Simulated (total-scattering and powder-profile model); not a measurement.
# How far must one measure? G(r) of GaCu₃ and the range of Q

GaCu₃, tetragonal, space group I4/mmm (No. 139), with a = 3.633 Å and c = 7.358 Å (computed by DFT). G(r) was computed from the structure for X-rays, with the data cut at Q = 8, 16 and 27 Å⁻¹.

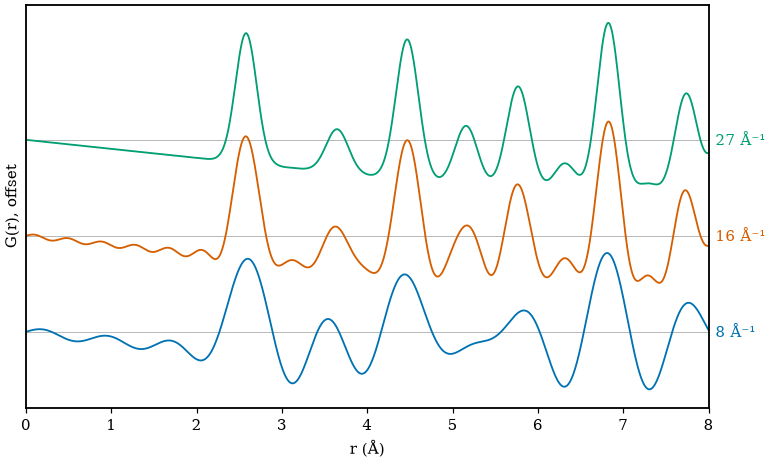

Two distances can be told apart only if they differ by about π/Q_max, which is 0.39 Å at 8 Å⁻¹ and 0.12 Å at 27 Å⁻¹. Thermal motion sets another limit: the pairs at the first distance alone give a peak about 0.29 Å wide, however far the data go. The cut also leaves ripples around every peak, with a period of about 2π/Q_max, 0.79 Å in the lowest curve. They are no distances, though they look like small peaks. Whether GaCu₃ takes this structure at room conditions isn't tested here.
